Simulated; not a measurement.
# MoSeS: scans of the energy surface, part 2 of 4

This session takes MoSeS and sets out to break the symmetry and see whether a relaxation comes back and disturb the structure and relax it again.

DFT PBE+D3(BJ), scalar-relativistic, plane waves, PAW. The steps go on from the part before.

**7. Relaxation of the disturbed structure**

input.yaml

```yaml
crystal:
  lattice:
    - [3.2105021584, 0.0, 0.0]
    - [-1.6052510792, 2.7803764281, 0.0]
    - [0.0, 0.0, 12.4092477829]
  atoms:
    - { symbol: Mo, position: [0.3572951524, 0.6850024885, 0.0592733366] }
    - { symbol: Mo, position: [0.6906284858, 0.3516691552, 0.5593184223] }
    - { symbol: Se, position: [0.3572951524, 0.6850024885, 0.6961900737] }
    - { symbol: Se, position: [0.3572951524, 0.6850024885, 0.4224442517] }
    - { symbol: S, position: [0.5468575712, 0.2416542241, 0.8844924263] }
    - { symbol: S, position: [0.6906284858, 0.3516691552, 0.1838854896] }
basis:
  ecutwfc: 420
kpoints:
  mp_grid: { grid: [9, 9, 2] }
hamiltonian:
  xc: pbe
  dispersion: d3bj
scf:
  occupations: { method: gaussian, width: 0.05 }
output:
  forces: true
  stress: true
  eigenvalues: true
  write_density: true
  write_potential: true
  elf: true
  volumetric_format: npy
relax:
  adjacent_minimum: "off"
  f_tol: 0.01
  max_steps: 80
  cell: { stress_tol: 0.1 }
```

Launch:

```sh
$ dft run input.yaml --threads 1 --pin off --max-ram 2560MiB --backend cpu --events-out ev --progress --plain --runs-dir out
```

What it wrote:

```text
Warning: RAYON_NUM_THREADS=1 ignored (pool sized by the plan → 1); use --threads N
Engine: dft, x86_64-unknown-linux-gnu
Pseudopotentials: kind: paw
Pseudopotential: Mo, paw, valence charge 14, recommended cutoff 420 eV (normal), Mo.paw
Pseudopotential: Se, paw, valence charge 16, recommended cutoff 420 eV (normal), Se.paw
Pseudopotential: S, paw, valence charge 6, recommended cutoff 420 eV (normal), S.paw
Functional definition: PBE
  parameter kappa = 0.804
  parameter beta = 0.06672455060314922
  exchange = pbe_x(kappa = kappa, mu = beta*pi^2/3)
  correlation = pbe_c(beta = beta)
Crystal: 6 atoms, lattice volume = 110.770 Å³
Basis set: ecut = 420 eV, 2225 PW (Γ), exchange–correlation on 48×48×180 points (8 copies of the dense FFT grid, shifted against one another)
Bands: 44, of which v1, the nominal top of the filled ones, is band 36 counted from 1 (35 counted from 0)
Symmetry: 1 space group operations
Space group: P1 (ITA 1), of the structure as read, at distance tolerance 4.8e-5 Å
k-points: 82 of 162 (time reversal used)
Non-local potential: Mo, projectors of the file, l = 0: 3, l = 1: 2, l = 2: 2, l = 3: 1
Non-local potential: Se, projectors of the file, l = 0: 2, l = 1: 2, l = 2: 3, l = 3: 1
Non-local potential: S, projectors of the file, l = 0: 2, l = 1: 2, l = 2: 2
PAW form: soft (Blöchl's): semilocal exchange-correlation on the pseudo side does not see the compensation charge
PAW one-centre angular grid: Mo, 590 points (default); XC on 64 Gauss nodes
PAW one-centre angular grid: Se, 590 points (default); XC on 64 Gauss nodes
PAW one-centre angular grid: S, 110 points (default); XC on 64 Gauss nodes
Initial density: superposition of atomic densities (neutral atoms: chi_scale 0, normalization atom), corrected by the library's trained network
Initial wavefunctions: pseudopotential atomic-orbital guess
Functional: x = pbe(κ = 0.804, μ = 0.2195149727645171), c = pbe(β = 0.06672455060314922)
SCF iter   1: F=—  HF=-22659.440488 eV  |F-HF|=—  |Δ(HF+E_count)|=         —  Δρ=7.16e-3  dr2=9.08e-2  ethr=1.77e-3  ⟨swp⟩=6.7  Hψ=13775  notcnv=0  defer=13
preconditioner: auto → LDOS  [insulator: Δε(μ)=0.095 eV  Ē_g=7.575 eV  σ=0.050 eV  W_gap=0.51  n_scr=40 (ndim 8)  ℏωp=21.2 eV  f_vac=0.010  D(μ)=0.42/eV (n_scr^D=2)  ε∞_Penn≈8.8  β→1.0]
SCF iter   2: F=—  HF=-22659.515505 eV  |F-HF|=—  |Δ(HF+E_count)|=   7.50e-2  Δρ=1.29e-2  dr2=6.66e-1  ethr=1.26e-4  ⟨swp⟩=3.0  Hψ=6500  notcnv=0  defer=114
preconditioner: auto → Kerker (q_TF=auto, 2.539 Å⁻¹)  [metal: Δε(μ)=0.043 eV  Ē_g=7.466 eV  σ=0.050 eV  W_gap=0.43  n_scr=40 (ndim 8)  ℏωp=21.2 eV  f_vac=0.010  D(μ)=0.37/eV (n_scr^D=2)  β→0.5]
SCF iter   3: F=—  HF=-22659.439846 eV  |F-HF|=—  |Δ(HF+E_count)|=   7.57e-2  Δρ=2.47e-3  dr2=6.57e-3  ethr=1.26e-4  ⟨swp⟩=2.5  Hψ=5237  notcnv=0  defer=114
SCF iter   4: F=—  HF=-22659.441290 eV  |F-HF|=—  |Δ(HF+E_count)|=   1.44e-3  Δρ=3.55e-4  dr2=1.80e-3  ethr=9.12e-6  ⟨swp⟩=2.3  Hψ=5908  notcnv=0  defer=111
SCF iter   5: F=—  HF=-22659.441181 eV  |F-HF|=—  |Δ(HF+E_count)|=   1.09e-4  Δρ=2.12e-4  dr2=7.55e-4  ethr=2.50e-6  ⟨swp⟩=2.0  Hψ=4077  notcnv=0  defer=111
SCF iter   6: F=—  HF=-22659.441096 eV  |F-HF|=—  |Δ(HF+E_count)|=   8.44e-5  Δρ=1.27e-4  dr2=2.20e-4  ethr=1.05e-6  ⟨swp⟩=2.0  Hψ=3967  notcnv=0  defer=111
SCF iter   7: F=—  HF=-22659.441079 eV  |F-HF|=—  |Δ(HF+E_count)|=   1.72e-5  Δρ=5.94e-5  dr2=2.05e-5  ethr=3.06e-7  ⟨swp⟩=1.4  Hψ=3682  notcnv=0  defer=111
SCF iter   8: F=—  HF=-22659.441014 eV  |F-HF|=—  |Δ(HF+E_count)|=   6.48e-5  Δρ=2.68e-5  dr2=3.07e-6  ethr=2.84e-8  ⟨swp⟩=2.1  Hψ=6206  notcnv=0  defer=111
SCF iter   9: F=—  HF=-22659.441013 eV  |F-HF|=—  |Δ(HF+E_count)|=   1.08e-6  Δρ=1.48e-5  dr2=6.93e-7  ethr=4.27e-9  ⟨swp⟩=2.0  Hψ=6152  notcnv=0  defer=111
SCF iter  10: F=-22659.441013 eV  HF=-22659.441013 eV  |F-HF|=4.75e-8  |Δ(HF+E_count)|=   6.45e-9  Δρ=3.97e-6  dr2=7.28e-8  ethr=1.39e-10  ⟨swp⟩=10.6  Hψ=23937  notcnv=0
SCF 1 converged in 10 iterations: F = -22659.441013 eV  dr2 = 7.28e-8
relax step   1: F+E_penalty+E_count = -22659.44101319 eV  Δ(F+E_penalty+E_count) = +0.000e0 eV  max|allowed force component| = 4.145e0 eV/Å  Δτ_max = 0.0000 Å  P = -5.540 GPa  Ω = 110.770 Å³  (10 SCF iters, dr2 threshold 1.00e-7 eV, accepted)
Crystal: 6 atoms, lattice volume = 108.381 Å³
Basis set: ecut = 420 eV, 2123 PW (Γ), exchange–correlation on 48×48×180 points (8 copies of the dense FFT grid, shifted against one another)
Initial density: handed on by an earlier stage of this run
Initial wavefunctions: those handed on with the density
iter 1 solved again at ethr=3.22e-4 eV; its pass at ethr=3.10e-3 eV (dr2=2.32e-1 eV) is discarded
SCF iter   1: F=—  HF=-22660.713979 eV  |F-HF|=—  |Δ(HF+E_count)|=         —  Δρ=9.66e-3  dr2=2.35e-1  ethr=3.22e-4  ⟨swp⟩=1.0  Hψ=16273  notcnv=0
preconditioner: auto → Resta (q_TF=auto, 2.549 Å⁻¹)  ε∞=8.5  [insulator: Δε(μ)=0.444 eV  Ē_g=7.828 eV  σ=0.050 eV  W_gap=1.00  n_scr=38 (ndim 8)  ℏωp=21.4 eV  f_vac=0.011  D(μ)=0.00/eV (n_scr^D=0)  ε∞_Penn≈8.5]
SCF iter   2: F=—  HF=-22660.690687 eV  |F-HF|=—  |Δ(HF+E_count)|=   2.33e-2  Δρ=5.21e-3  dr2=3.81e-2  ethr=3.22e-4  ⟨swp⟩=2.0  Hψ=4289  notcnv=0
SCF iter   3: F=—  HF=-22660.685576 eV  |F-HF|=—  |Δ(HF+E_count)|=   5.11e-3  Δρ=2.86e-3  dr2=1.41e-2  ethr=5.29e-5  ⟨swp⟩=1.2  Hψ=3693  notcnv=0
SCF iter   4: F=—  HF=-22660.684366 eV  |F-HF|=—  |Δ(HF+E_count)|=   1.21e-3  Δρ=1.71e-3  dr2=8.98e-3  ethr=1.96e-5  ⟨swp⟩=2.0  Hψ=5096  notcnv=0
SCF iter   5: F=—  HF=-22660.683381 eV  |F-HF|=—  |Δ(HF+E_count)|=   9.85e-4  Δρ=4.64e-4  dr2=2.88e-4  ethr=1.25e-5  ⟨swp⟩=1.5  Hψ=3971  notcnv=0
SCF iter   6: F=—  HF=-22660.683474 eV  |F-HF|=—  |Δ(HF+E_count)|=   9.40e-5  Δρ=1.13e-4  dr2=2.54e-5  ethr=4.01e-7  ⟨swp⟩=2.0  Hψ=6294  notcnv=0
SCF iter   7: F=—  HF=-22660.683471 eV  |F-HF|=—  |Δ(HF+E_count)|=   3.77e-6  Δρ=5.41e-5  dr2=3.19e-6  ethr=3.53e-8  ⟨swp⟩=2.0  Hψ=6343  notcnv=0
SCF iter   8: F=—  HF=-22660.683473 eV  |F-HF|=—  |Δ(HF+E_count)|=   2.16e-6  Δρ=2.63e-5  dr2=1.78e-6  ethr=8.33e-10  ⟨swp⟩=11.2  Hψ=31443  notcnv=0
SCF iter   9: F=-22660.683473 eV  HF=-22660.683473 eV  |F-HF|=1.63e-7  |Δ(HF+E_count)|=   6.10e-8  Δρ=1.05e-5  dr2=2.75e-7  ethr=8.33e-10  ⟨swp⟩=7.3  Hψ=25747  notcnv=0
SCF 2 converged in 9 iterations: F = -22660.683473 eV  dr2 = 2.75e-7
relax step   2: F+E_penalty+E_count = -22660.68347265 eV  Δ(F+E_penalty+E_count) = -1.242e0 eV  max|allowed force component| = 3.131e0 eV/Å  Δτ_max = 0.1949 Å  P = -2.087 GPa  Ω = 108.381 Å³  energy of the carried Pulay correction = +2.976e-4 eV  (9 SCF iters, dr2 threshold 6.00e-7 eV, accepted)
Crystal: 6 atoms, lattice volume = 107.471 Å³
Basis set: ecut = 420 eV, 2119 PW (Γ), exchange–correlation on 48×48×180 points (8 copies of the dense FFT grid, shifted against one another)
iter 1 solved again at ethr=2.83e-4 eV; its pass at ethr=3.10e-3 eV (dr2=2.03e-1 eV) is discarded
SCF iter   1: F=—  HF=-22661.414265 eV  |F-HF|=—  |Δ(HF+E_count)|=         —  Δρ=9.22e-3  dr2=2.00e-1  ethr=2.83e-4  ⟨swp⟩=1.0  Hψ=15888  notcnv=0
preconditioner: auto → Resta (q_TF=auto, 2.552 Å⁻¹)  ε∞=8.1  [insulator: Δε(μ)=0.648 eV  Ē_g=8.040 eV  σ=0.050 eV  W_gap=1.00  n_scr=38 (ndim 8)  ℏωp=21.5 eV  f_vac=0.013  D(μ)=0.00/eV (n_scr^D=0)  ε∞_Penn≈8.1]
SCF iter   2: F=—  HF=-22661.393090 eV  |F-HF|=—  |Δ(HF+E_count)|=   2.12e-2  Δρ=4.90e-3  dr2=2.57e-2  ethr=2.78e-4  ⟨swp⟩=2.0  Hψ=4503  notcnv=0
SCF iter   3: F=—  HF=-22661.389389 eV  |F-HF|=—  |Δ(HF+E_count)|=   3.70e-3  Δρ=2.48e-3  dr2=8.52e-3  ethr=3.57e-5  ⟨swp⟩=1.1  Hψ=3614  notcnv=0
SCF iter   4: F=—  HF=-22661.388020 eV  |F-HF|=—  |Δ(HF+E_count)|=   1.37e-3  Δρ=7.28e-4  dr2=1.53e-3  ethr=1.18e-5  ⟨swp⟩=2.0  Hψ=6006  notcnv=0
SCF iter   5: F=—  HF=-22661.387675 eV  |F-HF|=—  |Δ(HF+E_count)|=   3.44e-4  Δρ=3.41e-4  dr2=1.98e-4  ethr=2.12e-6  ⟨swp⟩=2.0  Hψ=6030  notcnv=0
SCF iter   6: F=—  HF=-22661.387689 eV  |F-HF|=—  |Δ(HF+E_count)|=   1.37e-5  Δρ=2.13e-4  dr2=1.39e-4  ethr=2.75e-7  ⟨swp⟩=2.0  Hψ=6411  notcnv=0
SCF iter   7: F=—  HF=-22661.387668 eV  |F-HF|=—  |Δ(HF+E_count)|=   2.09e-5  Δρ=5.93e-5  dr2=4.37e-6  ethr=1.93e-7  ⟨swp⟩=2.0  Hψ=6268  notcnv=0
SCF iter   8: F=—  HF=-22661.387669 eV  |F-HF|=—  |Δ(HF+E_count)|=   9.21e-7  Δρ=2.75e-5  dr2=1.45e-6  ethr=6.07e-9  ⟨swp⟩=2.0  Hψ=6363  notcnv=0
SCF iter   9: F=-22661.387668 eV  HF=-22661.387668 eV  |F-HF|=3.31e-7  |Δ(HF+E_count)|=   5.09e-7  Δρ=1.31e-5  dr2=4.14e-7  ethr=8.33e-10  ⟨swp⟩=10.8  Hψ=32548  notcnv=0
SCF 3 converged in 9 iterations: F = -22661.387668 eV  dr2 = 4.14e-7
relax step   3: F+E_penalty+E_count = -22661.38766807 eV  Δ(F+E_penalty+E_count) = -7.042e-1 eV  max|allowed force component| = 7.920e-1 eV/Å  Δτ_max = 0.1950 Å  P = +1.140 GPa  Ω = 107.471 Å³  energy of the carried Pulay correction = +4.127e-4 eV  (9 SCF iters, dr2 threshold 6.00e-7 eV, accepted)
[... 14 lines left out ...]
relax step   4: F+E_penalty+E_count = -22661.56314944 eV  Δ(F+E_penalty+E_count) = -1.755e-1 eV  max|allowed force component| = 1.460e-1 eV/Å  Δτ_max = 0.2000 Å  P = +0.548 GPa  Ω = 109.699 Å³  energy of the carried Pulay correction = +1.327e-4 eV  (9 SCF iters, dr2 threshold 6.00e-7 eV, accepted)
[... 11 lines left out ...]
relax step   5: F+E_penalty+E_count = -22661.56967139 eV  Δ(F+E_penalty+E_count) = -6.522e-3 eV  max|allowed force component| = 8.763e-3 eV/Å  Δτ_max = 0.0597 Å  P = +0.352 GPa  Ω = 110.327 Å³  energy of the carried Pulay correction = +5.468e-5 eV  (7 SCF iters, dr2 threshold 6.00e-7 eV, accepted)
[... 11 lines left out ...]
relax step   6: F+E_penalty+E_count = -22661.57045368 eV  Δ(F+E_penalty+E_count) = -7.823e-4 eV  max|allowed force component| = 1.764e-2 eV/Å  Δτ_max = 0.0107 Å  P = +0.087 GPa  Ω = 110.745 Å³  energy of the carried Pulay correction = +3.075e-6 eV  (6 SCF iters, dr2 threshold 6.00e-7 eV, accepted)
[... 9 lines left out ...]
relax step   7: F+E_penalty+E_count = -22661.57052326 eV  Δ(F+E_penalty+E_count) = -6.958e-5 eV  max|allowed force component| = 3.063e-4 eV/Å  Δτ_max = 0.0013 Å  P = -0.000 GPa  Ω = 110.782 Å³  energy of the carried Pulay correction = -1.494e-6 eV  (5 SCF iters, dr2 threshold 6.96e-8 eV, accepted)
Initial wavefunctions: pseudopotential atomic-orbital guess (no wavefunctions were taken with the density)
iter 1 solved again at ethr=1.10e-7 eV; its pass at ethr=3.10e-3 eV (dr2=7.95e-5 eV) is discarded
SCF iter   1: F=—  HF=-22661.570540 eV  |F-HF|=—  |Δ(HF+E_count)|=         —  Δρ=3.92e-6  dr2=3.98e-8  ethr=1.10e-7  ⟨swp⟩=3.3  Hψ=23424  notcnv=0
preconditioner: auto → Resta (q_TF=auto, 2.539 Å⁻¹)  ε∞=8.0  [insulator: Δε(μ)=0.661 eV  Ē_g=8.008 eV  σ=0.050 eV  W_gap=1.00  n_scr=40 (ndim 8)  ℏωp=21.2 eV  f_vac=0.020  D(μ)=0.00/eV (n_scr^D=0)  ε∞_Penn≈8.0]
SCF iter   2: F=—  HF=-22661.570523 eV  |F-HF|=—  |Δ(HF+E_count)|=   1.62e-5  Δρ=2.34e-6  dr2=9.78e-9  ethr=5.53e-11  ⟨swp⟩=2.9  Hψ=6890  notcnv=0
SCF iter   3: F=—  HF=-22661.570523 eV  |F-HF|=—  |Δ(HF+E_count)|=   2.36e-9  Δρ=1.48e-6  dr2=4.42e-9  ethr=1.36e-11  ⟨swp⟩=1.9  Hψ=3818  notcnv=0
SCF iter   4: F=—  HF=-22661.570523 eV  |F-HF|=—  |Δ(HF+E_count)|=   2.92e-9  Δρ=5.88e-7  dr2=1.17e-9  ethr=6.13e-12  ⟨swp⟩=2.0  Hψ=5032  notcnv=0
SCF iter   5: F=-22661.570523 eV  HF=-22661.570523 eV  |F-HF|=2.91e-11  |Δ(HF+E_count)|=  7.28e-11  Δρ=2.75e-7  dr2=1.29e-10  ethr=1.00e-12  ⟨swp⟩=5.0  Hψ=18178  notcnv=0
SCF 8 converged in 5 iterations: F = -22661.570523 eV  dr2 = 1.29e-10
relax step   8: F+E_penalty+E_count = -22661.57052341 eV  Δ(F+E_penalty+E_count) = -1.467e-7 eV  max|allowed force component| = 3.070e-4 eV/Å  Δτ_max = 0.0000 Å  P = +0.001 GPa  Ω = 110.782 Å³  stress off target by 2.65e-3 GPa  SCF on the basis re-selected at this cell (its energy is not comparable with the rows above)  (5 SCF iters)
basis re-selected at this cell: Δ(F+E_penalty+E_count) = -1.467e-7 eV, ΔP = +0.001 GPa vs the last step (what re-selecting the basis moved, of the pressure what is left beyond the Pulay correction that the steps carried, after the strain that the cell walked since its last selection, with what the two solves' SCF thresholds leave and, on support functions, any second-order correction that the steps lacked; it is no measure of the basis error at this ecutwfc). This SCF's stress stands 2.65e-3 GPa from its target on what of the cell is left free (relax.cell.stress_tol is 1.00e-1 GPa) and its largest allowed force component is 3.07e-4 eV/Å (relax.f_tol is 1.00e-2 eV/Å): within both
SCF converged after 5 iterations
Free energy (F): -22661.570523 eV
Harris-Foulkes:  -22661.570523 eV  (|F-HF|=2.91e-11)
Internal energy: -22661.570523 eV  (E = F + TS)
E sigma→0 (E₀):  -22661.570523 eV
Fermi energy:    12.568344 eV
--- Per-component energies (eV) ---
  E_band       = -943.615987
  E_kinetic    = 1337.590539
  E_local      = -9461.286402  (includes V_loc(G=0)·N_el)
  E_nonlocal   = -848.701040
  E_hartree    = 4360.791969
  E_xc         = -772.390870
  E_vxc        = -833.116990  (∫ρ·V_xc dr)
  E_paw        = -11425.613059  (= ΣΔE_a)
  E_vpaw       = 140.314908  (= ΣTr[D̂ρ^β])
  E_aug_tail   = -0.001109  (compensation charges beyond the density's cutoff)
  E_ewald      = -5849.200982
  E_disp       = -2.759570  (pairwise vdW)
  E_smearing   = -0.000000  (= −TS)
  E_closure    = -0.000000  (closes the sum)
  Σ components = -22661.570523   (vs F -22661.570523, Δ=0.00e0)
--- Forces (eV/Å), atoms counted from 1 ---
  atom   1  Mo     0.00006445     0.00007598    -0.00021185
  atom   2  Mo     0.00000964    -0.00010640    -0.00007050
  atom   3  Se    -0.00030709    -0.00008939     0.00001328
  atom   4  Se     0.00020601     0.00003026    -0.00008854
  atom   5  S      0.00005132    -0.00007953     0.00017016
  atom   6  S     -0.00002479     0.00016850     0.00018538
  max |Σ_I F_I| component: 2.07e-6 eV/Å
--- Stress (GPa, compression-positive) ---
        0.001082       0.001327       0.000135
        0.001327      -0.001838      -0.000083
        0.000135      -0.000083       0.002638
  P = ⅓ Tr σ = 0.0006 GPa (0.006 kbar)
--- Band table (eV; the first three rows and the last of 82) ---
  k-point 0: bands = ["-49.5087", "-48.7235", "-35.4105", "-35.4105", "-35.4101", "-35.4101", "-35.3740", "-35.3740", "-35.3732", "-35.3732", "-35.3607", "-35.3590", "-23.6294", "-23.4587", "-23.4586", "-22.9346", "-22.6559", "-22.6558", "-2.8245", "-2.4155", "-1.7610", "-1.1787", "5.3487", "6.7425", "8.5988", "8.6585", "8.6588", "9.7609", "9.7610", "10.0465", "10.0468", "11.0075", "11.0849", "11.0851", "11.3507", "12.2402", "14.0381", "14.0382", "14.3034", "14.3036", "15.1314", "15.1316", "15.3340", "15.3343"]
  k-point 1: bands = ["-49.5087", "-48.7235", "-35.4105", "-35.4105", "-35.4101", "-35.4101", "-35.3740", "-35.3740", "-35.3732", "-35.3732", "-35.3607", "-35.3590", "-23.6294", "-23.4586", "-23.4586", "-22.9346", "-22.6558", "-22.6558", "-2.7524", "-2.5654", "-1.5210", "-1.3476", "5.6464", "6.1882", "8.6585", "8.6588", "9.6396", "9.7545", "9.7602", "9.7603", "10.0478", "10.0481", "11.0839", "11.0841", "11.9880", "12.0647", "14.0360", "14.0362", "14.3091", "14.3094", "15.1393", "15.1394", "15.3213", "15.3215"]
  k-point 2: bands = ["-49.5048", "-48.7196", "-35.4104", "-35.4102", "-35.4098", "-35.4094", "-35.3742", "-35.3741", "-35.3735", "-35.3733", "-35.3603", "-35.3586", "-23.6214", "-23.4997", "-23.4680", "-22.9258", "-22.6962", "-22.6649", "-2.6451", "-2.2333", "-1.6538", "-1.1068", "5.5546", "6.9560", "8.2873", "8.3133", "8.8395", "9.4934", "9.5451", "9.5872", "10.2343", "10.6412", "10.7929", "11.0372", "11.5529", "11.8830", "13.9280", "14.0358", "14.1041", "14.3351", "14.6982", "14.7429", "15.0709", "15.3740"]
  k-point 81: bands = ["-49.4779", "-48.6932", "-35.4102", "-35.4094", "-35.4054", "-35.4053", "-35.3758", "-35.3753", "-35.3743", "-35.3739", "-35.3581", "-35.3561", "-23.7544", "-23.5661", "-23.5514", "-22.9468", "-22.8652", "-22.7468", "-1.1400", "-0.8427", "-0.6044", "-0.4830", "5.9627", "6.5282", "6.7664", "7.0155", "7.6729", "7.8803", "8.4814", "9.0125", "9.5038", "9.6965", "10.1311", "10.3425", "10.7112", "11.5504", "13.5089", "13.8516", "13.8684", "14.5097", "14.9406", "15.2584", "15.6518", "16.0809"]
--- Relaxed structure (7 steps of the walk, 7 accepted, 1 SCFs on fresh bases) ---
  F+E_penalty+E_count = -22661.57052341 eV   max|allowed force component| = 3.070e-4 eV/Å   (the final SCF, on the basis selected at the relaxed cell)
  cell:  # Å, volume = 110.7821 Å³
    - [3.210590364996662, -2.8542718002787568e-5, -0.00010926242077353628]
    - [-1.6053199012172148, 2.780522454129076, 7.54118356368365e-5]
    - [-0.0004223216138294099, 9.274712776496462e-5, 12.409676824204377]
  atoms:
    - { symbol: Mo, position: [0.3332597323460253, 0.6665920753115868, 0.05092967894869211] }
    - { symbol: Mo, position: [0.6667389776586191, 0.33340777159122265, 0.5509388788797963] }
    - { symbol: Se, position: [0.33345041345100274, 0.6667374813618678, 0.687788879437003] }
    - { symbol: Se, position: [0.3333693126255235, 0.6667492228202914, 0.41408860994061797] }
    - { symbol: S, position: [0.6665653981989103, 0.33326942927288733, 0.9263414981418211] }
    - { symbol: S, position: [0.6666161657199188, 0.33324401964214384, 0.17551645485206907] }
```

Run time: 2.9 min. Hardware: 1 thread of Intel Xeon 6975P-C (Granite Rapids), shared host; peak memory 0.63 GiB.

Step by step:

```
step  E - E(step 1) (eV/cell)  largest force component (eV/Å)  pressure (GPa)  volume (Å³)
   1                   0.0000                          4.1453           -5.54       110.77
   2                  -1.2425                          3.1314           -2.09       108.38
   3                  -1.9467                          0.7920            1.14       107.47
   4                  -2.1221                          0.1460            0.55       109.70
   5                  -2.1287                          0.0088            0.35       110.33
   6                  -2.1294                          0.0176            0.09       110.75
   7                  -2.1295                          0.0003            0.00       110.78
   8                  -2.1295                          0.0003            0.00       110.78
```

Step 1 is the start. Step 8 repeats the geometry before it on a plane-wave basis chosen anew for that cell, so its energy need not be comparable with the rows above.

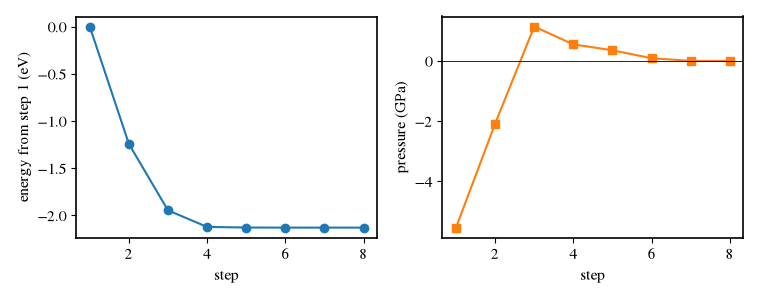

Energy and pressure along the relaxation.

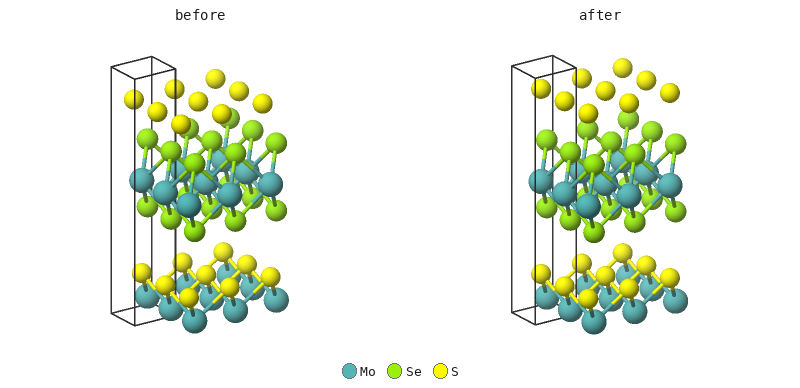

The structure before (left) and after (right) the relaxation, drawn at the same scale.

|  | before | after | change |
| --- | --- | --- | --- |
| a (Å) | 3.211 | 3.211 | 0.0 % |
| b (Å) | 3.211 | 3.211 | 0.0 % |
| c (Å) | 12.409 | 12.410 | 0.0 % |
| volume (Å³/atom) | 18.46 | 18.46 | 0.0 % |
| shortest distance (Å) | 2.414 | 2.414 | 0.0 % |
| space group (0.01 Å) | P1 | P-6m2 | changed |

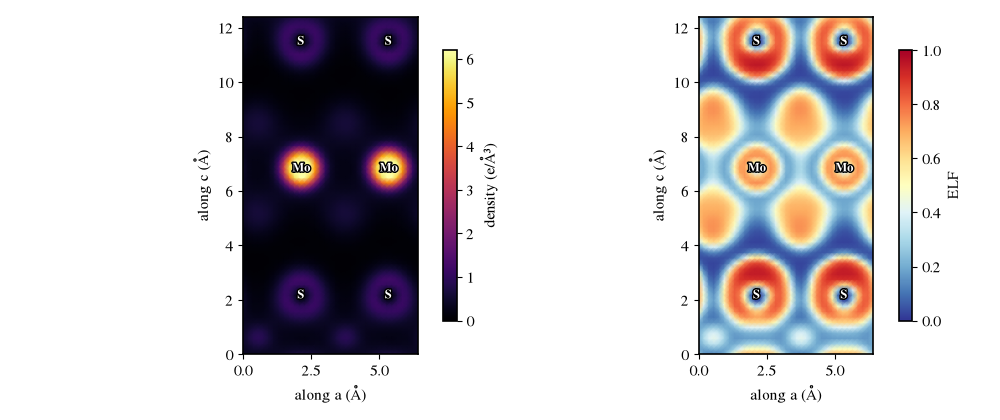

Density (left) and ELF (right) in a lattice plane of the grid's cell (edges 3.21 and 12.41 Å, at 0.333 of the third edge), which holds Mo and S. Only atoms in the plane are labelled. Both are smooth fields of the valence electrons: close to the nuclei they are not physical.

The highest ELF values outside the cores: 0.95 beside S, off the lines to its neighbours, 0.9 Å from S; 0.89 beside Se, off the lines to its neighbours, 0.9 Å from Se; 0.87 on the S–Mo line, 0.8 Å from S.

[end of part 2 of 4]
